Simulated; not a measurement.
SrH2O2 (model structure): Im polarisability per area against photon energy.

Level of theory: DFT, PBE, plane-wave PAW, default files, scalar-relativistic, independent-particle optical response without local fields. Run with response mesh 12×12×1, line width 0.05 eV, cutoff 420 eV, fixed occupations, geometry relaxed. Values taken over the cell's volume include its vacuum. Excitons and phonon-assisted transitions are missing, and so are local fields; PBE gaps are as a rule too small, which pulls the onset down and the polarisability up.

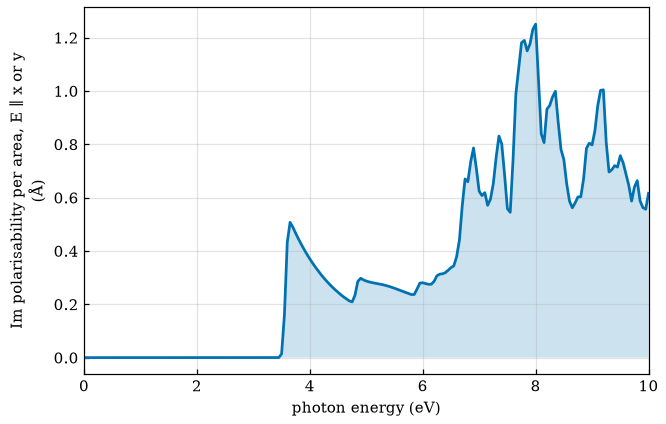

Im polarisability per area, E ∥ x or y, plotted against photon energy.

Q: Read off the main features.

Distinct peaks of the Im polarisability per area, E ∥ x or y stand at 6.90, 7.35, 8.00, 8.35 and 9.20 eV; the one at 8 eV is strongest. It passes 3 % of its top at 3.55 eV. Light drives vertical transitions, so the absorption sets in only above the least direct gap, 3.57 eV, apart from the broadening.

Cost of the run (SCF and optical response, PBE, SrH2O2, 5 atoms, k-mesh 7×7×1, cutoff 420 eV, dense mesh 12×12×1): 19 s of wall time on 4 threads of Intel Xeon Platinum 8488C (Sapphire Rapids), shared host.

[Hosts, paths, dates, database ids (printed as entryN), source tags and the programs' standing remarks are cut or masked in the printed files.]
